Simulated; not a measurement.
## LaScCl$_{2}$O$_{2}$: single-point calculation

- system: LaScCl$_{2}$O$_{2}$ (6 atoms in the cell)
- method: DFT, PBE, plane waves, PAW, no spin polarisation

The structure derives from a Materials Project entry.

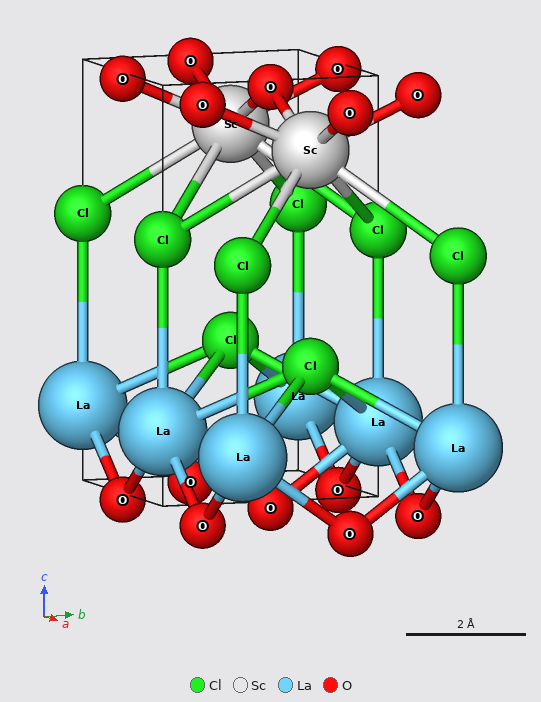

The structure as given in the input (ball-and-stick view of the cell of the calculation, repeated 2 × 1 × 1, seen slightly off an axis).

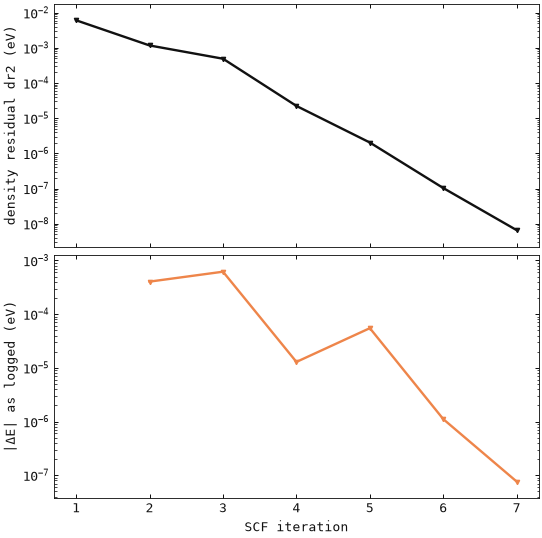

Convergence of the self-consistent field: density residual dr2 and size of the energy change against the SCF iteration. The residual falls at every step.

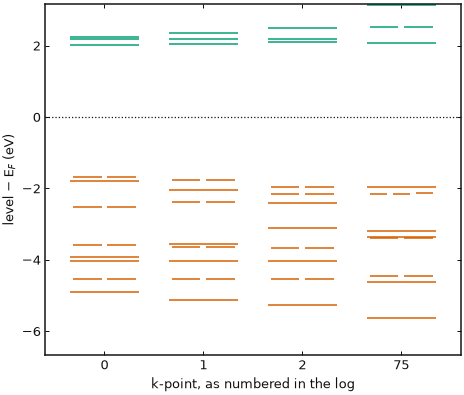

Kohn–Sham levels near the Fermi level (dotted) at the few k-points that the log prints; levels within 0.02 eV of each other stand side by side. Among these points the highest filled and lowest empty levels are 3.70 eV apart; the gap on the full mesh, 3.35 eV, has an edge at a point that isn't printed.

The input that produced these results follows, with the program's output.

**Input**
```yaml
crystal:
  lattice:
    - [3.8869071737, 0.0, 0.0]
    - [0.0, 3.8869071737, 0.0]
    - [0.0, 0.0, 7.1651936161]
  atoms:
    - { symbol: Cl, position: [0.0, 0.0, 0.6335976885] }
    - { symbol: Cl, position: [0.5, 0.5, 0.3516742584] }
    - { symbol: Sc, position: [0.5, 0.5, 0.8659823374] }
    - { symbol: La, position: [0.0, 0.0, 0.1778820199] }
    - { symbol: O, position: [0.5, 0.0, 0.9847313479] }
    - { symbol: O, position: [0.0, 0.5, 0.9847313479] }
  symmetry: { detect: false }
basis:
  ecutwfc: 420
kpoints:
  mp_grid: { grid: [6, 6, 4] }
hamiltonian:
  xc: pbe
scf:
  occupations: { method: gaussian, width: 0.02 }
  lower_state_search: light
output:
  forces: true
  eigenvalues: true
  stress: true
```

Run as:
```bash
dft run input.yaml --threads 8 --pin off --max-ram 14336MiB --backend cpu --events-out ev --progress --plain --runs-dir out
```

**The program's output**
```
Engine: dft, x86_64-unknown-linux-gnu
Pseudopotentials: kind: paw
Pseudopotential: Cl, paw, valence charge 7, recommended cutoff 420 eV (normal), Cl.paw
Pseudopotential: Sc, paw, valence charge 11, recommended cutoff 420 eV (normal), Sc.paw
Pseudopotential: La, paw, valence charge 11, recommended cutoff 420 eV (normal), La.paw
Pseudopotential: O, paw, valence charge 6, recommended cutoff 420 eV (normal), O.paw
Functional definition: PBE
  parameter kappa = 0.804
  parameter beta = 0.06672455060314922
  exchange = pbe_x(kappa = kappa, mu = beta*pi^2/3)
  correlation = pbe_c(beta = beta)
Crystal: 6 atoms, lattice volume = 108.252 Å³
Basis set: ecut = 420 eV, 2135 PW (Γ), exchange–correlation on 54×54×96 points (8 copies of the dense FFT grid, shifted against one another)
Bands: 30, of which v1, the nominal top of the filled ones, is band 24 counted from 1 (23 counted from 0)
Symmetry: 1 space group operations
k-points: 76 of 144 (time reversal used)
Non-local potential: Cl, projectors of the file, l = 0: 2, l = 1: 2, l = 2: 2
Non-local potential: Sc, projectors of the file, l = 0: 3, l = 1: 2, l = 2: 3, l = 3: 1
Non-local potential: La, projectors of the file, l = 0: 3, l = 1: 2, l = 2: 2, l = 3: 3
Non-local potential: O, projectors of the file, l = 0: 2, l = 1: 2, l = 2: 1
PAW form: soft (Blöchl's): semilocal exchange-correlation on the pseudo side does not see the compensation charge
PAW one-centre angular grid: Cl, 110 points (default); XC on 64 Gauss nodes
PAW one-centre angular grid: Sc, 590 points (default); XC on 64 Gauss nodes
PAW one-centre angular grid: La, 590 points (default); XC on 64 Gauss nodes
PAW one-centre angular grid: O, 110 points (default); XC on 64 Gauss nodes
Initial density: superposition of atomic densities (neutral atoms: chi_scale 0, normalization atom), corrected by the library's trained network
Initial wavefunctions: pseudopotential atomic-orbital guess
Functional: x = pbe(κ = 0.804, μ = 0.2195149727645171), c = pbe(β = 0.06672455060314922)
SCF iter   1: F=—  HF=-11692.339147 eV  |F-HF|=—  |Δ(HF+E_count)|=         —  Δρ=2.73e-3  dr2=6.08e-3  ethr=1.77e-3  ⟨swp⟩=5.2  Hψ=9858  notcnv=0
preconditioner: auto → Resta (q_TF=auto, 2.382 Å⁻¹)  ε∞=5.1  [insulator: Δε(μ)=3.335 eV  Ē_g=10.813 eV  σ=0.020 eV  W_gap=1.00  n_scr=20 (ndim 8)  ℏωp=22.0 eV  f_vac=0.001  D(μ)=0.00/eV (n_scr^D=0)  ε∞_Penn≈5.1]
SCF iter   2: F=—  HF=-11692.339551 eV  |F-HF|=—  |Δ(HF+E_count)|=   4.04e-4  Δρ=1.41e-3  dr2=1.17e-3  ethr=1.27e-5  ⟨swp⟩=2.7  Hψ=4882  notcnv=0  defer=134
SCF iter   3: F=—  HF=-11692.340168 eV  |F-HF|=—  |Δ(HF+E_count)|=   6.18e-4  Δρ=6.99e-4  dr2=4.91e-4  ethr=2.43e-6  ⟨swp⟩=2.8  Hψ=4066  notcnv=0  defer=58
automatic band count: iteration 3 solves 29 bands in place of 30: the levels show a gap, and the empty bands left out lie too high to hold charge; the band table lists the bands solved (type scf.n_extra_bands for more)
SCF iter   4: F=—  HF=-11692.340155 eV  |F-HF|=—  |Δ(HF+E_count)|=   1.29e-5  Δρ=1.74e-4  dr2=2.23e-5  ethr=1.02e-6  ⟨swp⟩=2.0  Hψ=3176  notcnv=0  defer=58
SCF iter   5: F=—  HF=-11692.340210 eV  |F-HF|=—  |Δ(HF+E_count)|=   5.49e-5  Δρ=4.47e-5  dr2=2.03e-6  ethr=4.65e-8  ⟨swp⟩=2.1  Hψ=3861  notcnv=0  defer=58
SCF iter   6: F=—  HF=-11692.340212 eV  |F-HF|=—  |Δ(HF+E_count)|=   1.11e-6  Δρ=9.61e-6  dr2=1.03e-7  ethr=4.23e-9  ⟨swp⟩=2.1  Hψ=3494  notcnv=0  defer=58
SCF iter   7: F=-11692.340212 eV  HF=-11692.340212 eV  |F-HF|=6.30e-9  |Δ(HF+E_count)|=   7.62e-8  Δρ=2.72e-6  dr2=6.53e-9  ethr=2.08e-10  ⟨swp⟩=8.7  Hψ=9688  notcnv=0
SCF 1 converged in 7 iterations: F = -11692.340212 eV  dr2 = 6.53e-9
  greatest PAW one-centre occupation: 0.998 electrons in one spin orbital (limit 2), on the Sc atom at site 2 (counted from 0), in its partial waves of l = 0
SCF converged after 7 iterations
Free energy (F): -11692.340212 eV
Harris-Foulkes:  -11692.340212 eV  (|F-HF|=6.30e-9)
Internal energy: -11692.340212 eV  (E = F + TS)
E sigma→0 (E₀):  -11692.340212 eV
Fermi energy:    8.555283 eV
--- Per-component energies (eV) ---
  E_band       = -227.378739
  E_kinetic    = 1128.571084
  E_local      = -2870.039079  (includes V_loc(G=0)·N_el)
  E_nonlocal   = 327.484289
  E_hartree    = 1071.739032
  E_xc         = -609.112794
  E_vxc        = -713.850996  (∫ρ·V_xc dr)
  E_paw        = -8005.569219  (= ΣΔE_a)
  E_vpaw       = -243.026783  (= ΣTr[D̂ρ^β])
  E_aug_tail   = 0.005070  (compensation charges beyond the density's cutoff)
  E_ewald      = -2735.418596
  E_smearing   = -0.000000  (= −TS)
  E_closure    = 0.000000  (closes the sum)
  Σ components = -11692.340212   (vs F -11692.340212, Δ=0.00e0)
--- Forces (eV/Å), atoms counted from 1 ---
  atom   1  Cl     0.00000002    -0.00000002     0.00653816
  atom   2  Cl     0.00000000     0.00000002     0.00626277
  atom   3  Sc    -0.00000034     0.00000009     0.00227372
  atom   4  La     0.00000006     0.00000004    -0.00816763
  atom   5  O      0.00000003     0.00000013    -0.00345973
  atom   6  O     -0.00000001    -0.00000004    -0.00346031
  max |Σ_I F_I| component: 1.30e-5 eV/Å
--- Stress (GPa, compression-positive) ---
       -0.038873      -0.000000      -0.000000
       -0.000000      -0.038867       0.000001
       -0.000000       0.000001       0.024596
  P = ⅓ Tr σ = -0.0177 GPa (-0.177 kbar)
--- Band table (eV; the first three rows and the last of 76) ---
  k-point 0: bands = ["-41.4706", "-23.0823", "-20.2132", "-19.9755", "-19.9755", "-10.1496", "-8.9289", "-7.3620", "-6.7524", "-6.7524", "-5.8111", "-5.2942", "3.6483", "4.0198", "4.0198", "4.5198", "4.6436", "4.9586", "4.9586", "6.0367", "6.0367", "6.7711", "6.8788", "6.8788", "10.5788", "10.7364", "10.7909", "11.8142", "11.8170"]
  k-point 1: bands = ["-41.4706", "-23.0823", "-20.2131", "-19.9755", "-19.9755", "-10.1562", "-8.9289", "-7.3416", "-6.7524", "-6.7524", "-5.7890", "-5.3301", "3.4441", "4.0156", "4.0156", "4.5172", "4.9209", "4.9209", "5.0129", "6.1754", "6.1754", "6.5248", "6.7825", "6.7825", "10.6121", "10.7370", "10.9234", "11.8171", "11.8347"]
  k-point 2: bands = ["-41.4706", "-23.0823", "-20.2131", "-19.9755", "-19.9755", "-10.1628", "-8.9289", "-7.3211", "-6.7524", "-6.7524", "-5.7624", "-5.3706", "3.2984", "4.0110", "4.0110", "4.5143", "4.8878", "4.8878", "5.4518", "6.1542", "6.3889", "6.3889", "6.6069", "6.6069", "10.6463", "10.7377", "11.0560", "11.8201", "11.8556"]
  k-point 75: bands = ["-41.4642", "-22.9373", "-20.1897", "-20.0826", "-20.0826", "-9.9166", "-9.9166", "-6.9409", "-6.8531", "-5.9975", "-5.9975", "-5.5310", "2.9377", "3.9458", "4.1025", "4.1025", "5.1683", "5.1683", "5.1979", "5.3522", "6.3997", "6.3997", "6.4189", "6.6074", "10.6302", "11.0726", "11.0726", "11.6886", "11.7854"]
```

**Key numbers**

| quantity | value |
| --- | --- |
| outcome | converged |
| space group (tolerance 0.01 Å) | P4mm (99) |
| electrons treated | 48 |
| free energy | −11692.3402 eV |
| Fermi energy | 8.555 eV |
| gap on the k-point mesh | 3.35 eV |
| pressure | −0.02 GPa |
| largest force (length of the vector) | 0.008 eV/Å |
| hardware | 8 threads of Intel Xeon @ 2.50GHz (Skylake/Cascade Lake), 32 GiB of memory available, shared host |
| wall time | 3.1 s (CPU time 21 s) |
| peak memory | 0.66 GiB |

**Notes**

Settings chosen away from the usual ones: crystal.symmetry set to {"detect": false}; scf.lower_state_search set to light.
